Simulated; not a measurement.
## Geometry relaxation, with input and output: Si5H13Cl (part 1 of 2)

- system: Si5H13Cl
- method: RKS PBE0-D4/def2-SVP

The input holds or restrains some coordinates. Figures and captions count atoms from 1; the log counts them from 0 in places.

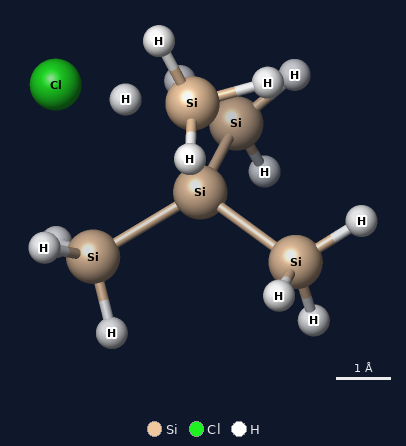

**Figure 1.** The structure as given in the input (ball-and-stick view, seen at a tilt). Bond lengths as drawn: H–Si 1.46 to 1.47 Å and Si–Si 2.35 to 2.37 Å.

### Input
```yaml
crystal:
  periodic: [false, false, false]
  atoms:
    - {symbol: Si, position_ang: [-0.375900, 1.457500, 1.726700]}
    - {symbol: Cl, position_ang: [-3.169300, 0.250200, 0.195600]}
    - {symbol: H, position_ang: [-1.732900, 0.752900, 0.789800]}
    - {symbol: Si, position_ang: [0.146600, -0.221000, -0.243500]}
    - {symbol: Si, position_ang: [-0.279000, 0.950600, -2.231200]}
    - {symbol: Si, position_ang: [2.468200, -0.405700, 0.172000]}
    - {symbol: Si, position_ang: [-1.013400, -2.239100, 0.073100]}
    - {symbol: H, position_ang: [0.607900, 2.436400, 1.249300]}
    - {symbol: H, position_ang: [-1.348800, 2.274300, 2.460400]}
    - {symbol: H, position_ang: [0.300700, 0.676900, 2.767700]}
    - {symbol: H, position_ang: [0.277700, 2.306000, -2.176900]}
    - {symbol: H, position_ang: [-1.683300, 1.062100, -2.604200]}
    - {symbol: H, position_ang: [0.401600, 0.264300, -3.337700]}
    - {symbol: H, position_ang: [3.179800, 0.866700, 0.031500]}
    - {symbol: H, position_ang: [2.770900, -0.913800, 1.512100]}
    - {symbol: H, position_ang: [3.104300, -1.333700, -0.771300]}
    - {symbol: H, position_ang: [-1.986400, -2.502200, -0.982200]}
    - {symbol: H, position_ang: [-1.641100, -2.353900, 1.384300]}
    - {symbol: H, position_ang: [-0.027600, -3.328500, -0.015500]}
basis:
  gaussian: {orbitals: def2-SVP}
hamiltonian: {xc: pbe0, dispersion: d4}
relax: {f_tol: 0.04, max_steps: 150, escape_saddle: false, constraints: [{distance: [0, 3]}, {distance: [1, 2]}, {distance: [0, 1]}, {distance: [2, 3]}]}
```

Hardware: 4 CPU threads and a GPU, shared host.

Run as:
```bash
dft run in.yaml --threads 4 --pin off --events-out ev --progress --plain --max-ram 66560MiB --backend cuda --devices 0, --max-vram 37GiB
```

### Output
```
Functional definition: PBE0
  name "PBE0"
  cite "Adamo & Barone, J. Chem. Phys. 110, 6158 (1999) doi:10.1063/1.478522"
  cite "Perdew, Burke & Ernzerhof, Phys. Rev. Lett. 77, 3865 (1996) doi:10.1103/PhysRevLett.77.3865"
  parent pbe
  parameter a = 0.25
  parameter kappa = 0.804
  parameter beta = 0.06672455060314922
  exchange = (1 - a)*pbe_x(kappa = kappa, mu = beta*pi^2/3) + a*exact_x
  correlation = pbe_c(beta = beta)
1755 factors; integrals over basis functions are off by at most 6.0e-4 eV
mean field evaluation 1: about -52082.2429 eV, gradient 1.8e1 eV
mean field evaluation 2: about -52081.6418 eV, gradient 2.3e1 eV
mean field evaluation 4: about -52083.4019 eV, gradient 1.2e0 eV
mean field evaluation 8: about -52083.4072 eV, gradient 1.6e-2 eV
mean field -52083.40723741 eV, -1914.0299125736 hartree, gradient 2.3e-5 eV, S^2 0.000000; 0 other end points of the search recorded, 0 dependent functions left out
the calculation of the forces begins
reference -52083.40727609 eV, -1914.0299139951 hartree; 50, 50 occupied and 123, 123 virtual orbitals, 1755 factors
relax step   1: F+E_penalty+E_count = -52083.98562111 eV  Δ(F+E_penalty+E_count) = +0.000e0 eV  max|allowed force component| = 8.210e-1 eV/Å  Δτ_max = 0.0000 Å  (25 SCF iters, accepted)
  distance Si 0 - Si 3 held at 2.640465 Å   reaction = +9.0456e-1 eV/Å
  distance Cl 1 - H 2 held at 1.633715 Å   reaction = +2.7402e0 eV/Å
  distance Si 0 - Cl 1 held at 3.406600 Å   reaction = -9.8210e-1 eV/Å
  distance H 2 - Si 3 held at 2.355570 Å   reaction = +4.7444e-1 eV/Å
these checks for a lower state are left out or cut short: starts, cluster_reference, orbital_swaps, neighbouring_geometries, increment
1755 factors; integrals over basis functions are off by at most 6.9e-4 eV
mean field evaluation 16: about -52083.6191 eV, gradient 5.7e0 eV
mean field -52083.70229638 eV, -1914.0407557905 hartree, gradient 1.9e-5 eV, S^2 0.000000; 0 other end points of the search recorded, 0 dependent functions left out
[... from here on the field's lines of each further geometry are left out, up to the last ...]
relax step   2: F+E_penalty+E_count = -52084.28297299 eV  Δ(F+E_penalty+E_count) = -2.974e-1 eV  max|allowed force component| = 2.582e-1 eV/Å  Δτ_max = 0.1955 Å  (28 SCF iters, accepted)
relax step   3: F+E_penalty+E_count = -52084.33540330 eV  Δ(F+E_penalty+E_count) = -5.243e-2 eV  max|allowed force component| = 2.804e-1 eV/Å  Δτ_max = 0.1524 Å  (28 SCF iters, accepted)
relax step   4: F+E_penalty+E_count = -52084.37349079 eV  Δ(F+E_penalty+E_count) = -3.809e-2 eV  max|allowed force component| = 1.093e-1 eV/Å  Δτ_max = 0.1559 Å  (29 SCF iters, accepted)
relax step   5: F+E_penalty+E_count = -52084.40066956 eV  Δ(F+E_penalty+E_count) = -2.718e-2 eV  max|allowed force component| = 1.520e-1 eV/Å  Δτ_max = 0.1894 Å  (28 SCF iters, accepted)
relax step   6: F+E_penalty+E_count = -52084.41248293 eV  Δ(F+E_penalty+E_count) = -1.181e-2 eV  max|allowed force component| = 3.933e-1 eV/Å  Δτ_max = 0.1929 Å  (28 SCF iters, accepted)
relax step   7: F+E_penalty+E_count = -52084.44472148 eV  Δ(F+E_penalty+E_count) = -3.224e-2 eV  max|allowed force component| = 3.373e-1 eV/Å  Δτ_max = 0.1965 Å  (28 SCF iters, accepted)
relax step   8: F+E_penalty+E_count = -52084.48207756 eV  Δ(F+E_penalty+E_count) = -3.736e-2 eV  max|allowed force component| = 1.944e-1 eV/Å  Δτ_max = 0.1995 Å  (28 SCF iters, accepted)
relax step   9: F+E_penalty+E_count = -52084.49319987 eV  Δ(F+E_penalty+E_count) = -1.112e-2 eV  max|allowed force component| = 2.581e-1 eV/Å  Δτ_max = 0.1932 Å  (26 SCF iters, accepted)
relax step  10: F+E_penalty+E_count = -52084.50554958 eV  Δ(F+E_penalty+E_count) = -1.235e-2 eV  max|allowed force component| = 1.478e-1 eV/Å  Δτ_max = 0.0673 Å  (24 SCF iters, accepted)
relax step  11: F+E_penalty+E_count = -52084.51147667 eV  Δ(F+E_penalty+E_count) = -5.927e-3 eV  max|allowed force component| = 3.646e-2 eV/Å  Δτ_max = 0.1237 Å  (28 SCF iters, accepted)
the calculation of the forces begins
reference -52083.94537008 eV, -1914.0496885842 hartree; 50, 50 occupied and 123, 123 virtual orbitals, 1755 factors
relax step  12: F+E_penalty+E_count = -52084.51310198 eV  Δ(F+E_penalty+E_count) = -1.625e-3 eV  max|allowed force component| = 3.570e-2 eV/Å  Δτ_max = 0.0401 Å  (24 SCF iters, accepted)
  distance Si 0 - Si 3 held at 2.640465 Å   reaction = +1.1378e0 eV/Å
  distance Cl 1 - H 2 held at 1.633715 Å   reaction = +3.4805e0 eV/Å
  distance Si 0 - Cl 1 held at 3.406600 Å   reaction = -1.7391e-1 eV/Å
  distance H 2 - Si 3 held at 2.355570 Å   reaction = +3.9427e-1 eV/Å
1755 factors; integrals over basis functions are off by at most 7.4e-4 eV
mean field evaluation 96: about -52083.9443 eV, gradient 5.2e-1 eV
```

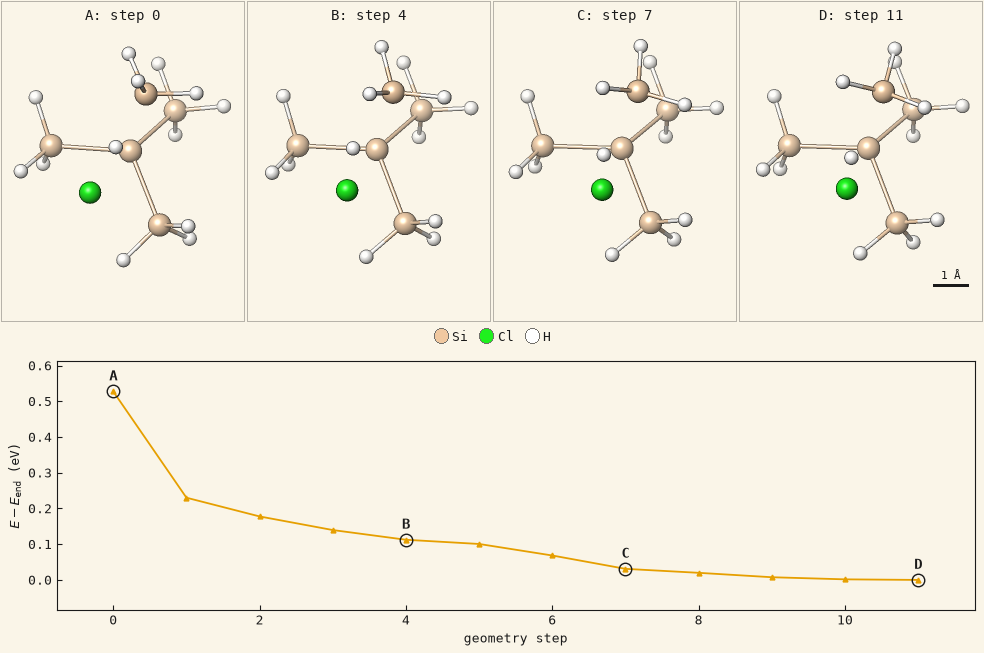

**Figure 2.** Frames of the restrained relaxation (ball-and-stick view, seen at an oblique angle) above the curves, on which the letters mark them (the first geometry is step 0 here and step 1 in the log).

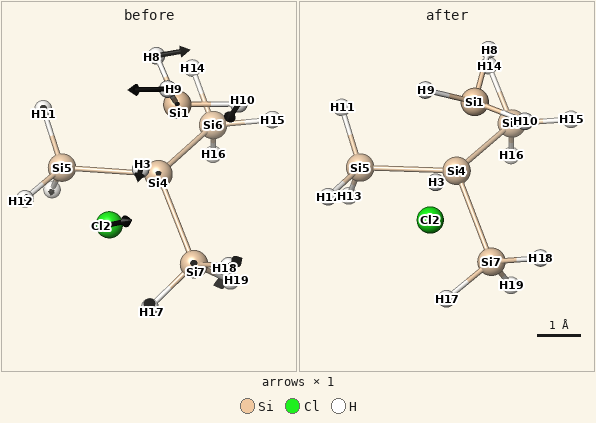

**Figure 3.** Before (left) and after (right) the restrained relaxation, at one scale (ball-and-stick view, seen at an oblique angle). The black arrows give the displacements, at true length. After 11 geometry steps the energy has fallen by 0.527 eV. Largest force component left free by the constraints: 0.82 eV/Å at the start, 0.036 eV/Å at the end. The atom that moves furthest after the best rigid fit is H9 (1.12 Å). Largest moves by element: H 1.12 Å, Cl 0.86 Å, Si 0.15 Å. Among the contacts that change: Si5–H12 1.457 → 1.494 Å, Si1–H8 1.468 → 1.498 Å, Si4–Si6 2.366 → 2.344 Å, Si1–H10 1.467 → 1.488 Å. Among the angles that change: H9–Si1–H10 104.3° → 112.8°, Si4–Si5–H12 115.5° → 109.6°, H8–Si1–H9 103.6° → 108.8°. (Atoms are counted from 1 in the order of the input.)

```
mean field -52083.94533059 eV, -1914.0496871330 hartree, gradient 5.6e-5 eV, S^2 0.000000; 1 other end points of the search recorded, 0 dependent functions left out
the calculation of the forces begins
reference -52083.94537008 eV, -1914.0496885842 hartree; 50, 50 occupied and 123, 123 virtual orbitals, 1755 factors
Total energy: -52084.51314147 eV, -1914.0705537978 hartree
Atom 0 at    -0.311594     1.510566     1.702740 Å, force     0.402938    -0.676884    -0.798536 eV/Å
Atom 1 at    -3.400708     0.240072     1.033303 Å, force     3.152072     0.512149    -0.939496 eV/Å
Atom 2 at    -1.848172     0.510568     0.602619 Å, force    -2.961408    -0.673420     0.778735 eV/Å
Atom 3 at     0.236043    -0.174971    -0.254583 Å, force    -0.598999     0.838701     0.979732 eV/Å
Atom 4 at    -0.239303     0.920937    -2.266331 Å, force    -0.002709     0.002848    -0.015184 eV/Å
Atom 5 at     2.533949    -0.387513     0.156539 Å, force     0.017834     0.016181     0.006135 eV/Å
Atom 6 at    -0.873607    -2.228923     0.013065 Å, force    -0.022963    -0.035702     0.000854 eV/Å
Atom 7 at     1.046532     2.122963     1.858536 Å, force     0.003730     0.002180     0.007321 eV/Å
Atom 8 at    -1.288901     2.587856     1.385147 Å, force    -0.006593    -0.006822    -0.018871 eV/Å
Atom 9 at    -0.673252     0.746191     2.926668 Å, force    -0.005051    -0.002074     0.003358 eV/Å
Atom 10 at     0.387676     2.277753    -2.246831 Å, force     0.004533    -0.001602    -0.005245 eV/Å
Atom 11 at    -1.718850     1.057802    -2.423847 Å, force     0.013516    -0.005383     0.015004 eV/Å
Atom 12 at     0.313492     0.140898    -3.415320 Å, force     0.001232    -0.001406    -0.006789 eV/Å
Atom 13 at     3.200240     0.939766    -0.005058 Å, force    -0.001478    -0.000562    -0.000694 eV/Å
Atom 14 at     2.748490    -0.885020     1.549412 Å, force    -0.007304     0.003095    -0.000672 eV/Å
Atom 15 at     3.123411    -1.362752    -0.811447 Å, force    -0.005416     0.000363    -0.000042 eV/Å
Atom 16 at    -2.165612    -2.235452    -0.731355 Å, force     0.024964     0.001839     0.012210 eV/Å
Atom 17 at    -1.092681    -2.486215     1.467456 Å, force     0.007324     0.004216    -0.024143 eV/Å
Atom 18 at     0.022846    -3.294526    -0.540712 Å, force    -0.016222     0.022284     0.006323 eV/Å
Dipole moment:     0.567797     0.027754    -0.134002 e Å
```

### Trajectory as extended XYZ (Å, eV, eV/Å), 12 frames, from step=1 to step=12
```
19
Properties=species:S:1:pos:R:3:forces:R:3 step=1 energy=-52083.98562
Si   -0.3759    1.4575    1.7267    1.2496  -0.4163  -0.2679
Cl   -3.1693    0.2502    0.1956    1.5930   0.6598   0.7457
H    -1.7329    0.7529    0.7898   -1.9026  -1.0128  -1.2335
Si    0.1466   -0.2210   -0.2435   -0.5820   0.6742   0.6932
Si   -0.2790    0.9506   -2.2312    0.0854  -0.1407   0.1010
Si    2.4682   -0.4057    0.1720   -0.2065   0.0882   0.0177
Si   -1.0134   -2.2391    0.0731    0.1329   0.1234  -0.1386
H     0.6079    2.4364    1.2493    0.3828   0.4019  -0.3009
H    -1.3488    2.2743    2.4604   -0.8210   0.0819  -0.0876
H     0.3007    0.6769    2.7677    0.2094  -0.4196   0.4003
H     0.2777    2.3060   -2.1769    0.2856   0.4923   0.2126
H    -1.6833    1.0621   -2.6042   -0.6754  -0.0634   0.0462
H     0.4016    0.2643   -3.3377    0.3457  -0.3665  -0.3092
H     3.1798    0.8667    0.0315    0.0985   0.6192  -0.0927
H     2.7709   -0.9138    1.5121   -0.1019  -0.2111   0.5825
H     3.1043   -1.3337   -0.7713    0.0045  -0.3968  -0.4745
H    -1.9864   -2.5022   -0.9822   -0.4048   0.0623  -0.4842
H    -1.6411   -2.3539    1.3843   -0.2107   0.1277   0.6077
H    -0.0276   -3.3285   -0.0155    0.5174  -0.3036  -0.0174
19
Properties=species:S:1:pos:R:3:forces:R:3 step=2 energy=-52084.28297
Si   -0.2992    1.4368    1.7312    0.7958  -0.1281  -0.1537
Cl   -3.1710    0.3251    0.2746    1.7742   0.5797   0.6554
H    -1.6937    0.7787    0.8044   -2.1517  -1.0676  -1.2730
Si    0.1451   -0.2320   -0.2662   -0.4973   0.7853   0.9057
Si   -0.2732    0.9454   -2.2561    0.0468  -0.0894   0.1522
Si    2.4663   -0.3891    0.1827   -0.2180  -0.0534  -0.1191
Si   -1.0112   -2.2594    0.0582    0.1337   0.1597  -0.0145
H     0.6609    2.4601    1.2300    0.0749   0.1142   0.0220
H    -1.4654    2.1826    2.3331    0.0698  -0.2326  -0.2582
H     0.3342    0.6308    2.8094    0.0182  -0.0423   0.1182
H     0.3067    2.3109   -2.1288    0.0463   0.0935   0.0174
H    -1.7211    1.0244   -2.5608   -0.1227  -0.0194   0.0007
H     0.4423    0.2181   -3.3417    0.0583  -0.0457  -0.1051
H     3.1343    0.9299    0.0259    0.0271   0.1266  -0.0052
H     2.7058   -0.9137    1.5537   -0.0142  -0.0296   0.1138
H     3.0357   -1.3459   -0.8099    0.0441  -0.0522  -0.0584
H    -2.0012   -2.4703   -1.0233   -0.1042  -0.0171  -0.0973
H    -1.6281   -2.3079    1.4054   -0.0423   0.0170   0.1159
H     0.0326   -3.3245   -0.0217    0.0613  -0.0986  -0.0169
19
Properties=species:S:1:pos:R:3:forces:R:3 step=3 energy=-52084.33540
Si   -0.2735    1.4320    1.7354    0.7659  -0.1468  -0.2135
Cl   -3.2197    0.4050    0.3680    2.1184   0.4621   0.4972
H    -1.6881    0.7867    0.7891   -2.5031  -1.0091  -1.1645
Si    0.1529   -0.2326   -0.2695   -0.4665   0.8413   0.9704
Si   -0.2564    0.9365   -2.2589   -0.0012  -0.0222   0.0459
Si    2.4647   -0.4009    0.1590   -0.0690  -0.0420  -0.0481
Si   -0.9940   -2.2591    0.0558    0.0314   0.0314   0.0166
H     0.6756    2.5001    1.2829   -0.0417  -0.0247   0.0656
H    -1.5374    2.1038    2.2243    0.2804  -0.1733  -0.1586
H     0.3221    0.6426    2.8577   -0.0566   0.0338  -0.0200
H     0.3228    2.3091   -2.1210   -0.0257  -0.0189  -0.0139
H    -1.7173    1.0009   -2.5442    0.0192   0.0052  -0.0034
H     0.4613    0.2166   -3.3583   -0.0242   0.0194   0.0041
H     3.1165    0.9359    0.0088    0.0018  -0.0188   0.0129
H     2.6832   -0.9219    1.5432    0.0182   0.0128  -0.0204
H     3.0490   -1.3586   -0.8340    0.0060   0.0345   0.0368
H    -1.9983   -2.4646   -1.0251   -0.0165   0.0005   0.0268
H    -1.6068   -2.2907    1.4142    0.0012  -0.0027  -0.0233
H     0.0433   -3.3407   -0.0276   -0.0379   0.0175  -0.0105
```

The PBE0-D4/def2-SVP run behind this (19 atoms in its input) took 34 s (wall time) on one NVIDIA H100 GPU, with 4 threads of AMD EPYC 7R13. The machine and GPU were shared, so the time is rough. The program was a development build.
